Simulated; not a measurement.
# Structure of CrSBr

CrSBr, orthorhombic, space group Pmmn (No. 59); a = 3.487 Å, b = 4.661 Å and c = 8.372 Å. Cell and atoms were relaxed with PBEsol.

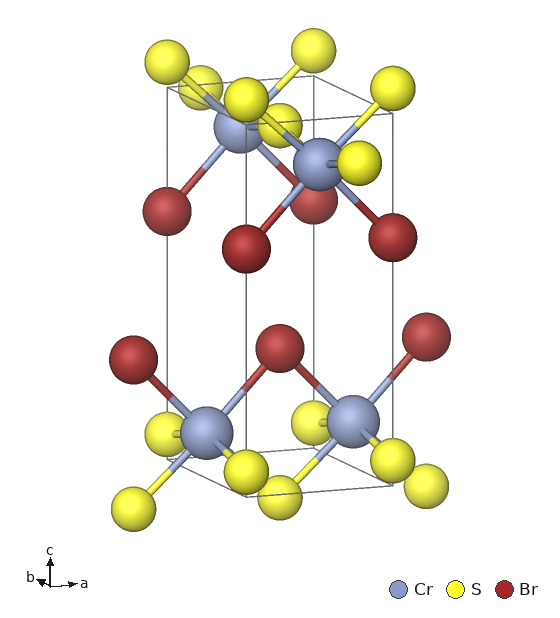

Thin lines mark the conventional cell. Atoms beyond the cell are drawn where they complete the neighbours of those inside.

## Questions

1. How many Br or S atoms surround each Cr, and how are they arranged?
2. And seen from Br: to which atoms is it bound?

## Answers

1. Four S and two Br, at the corners of a distorted octahedron, four at 2.35–2.37 Å and two at 2.49 Å.
2. To two Cr.

The run (cell relaxation, PBEsol, spin-polarised, CrSBr, 6 atoms, k-mesh 8×6×4, cutoff 420 eV) took 24 s on 8 threads of Arm Neoverse V2, shared host.
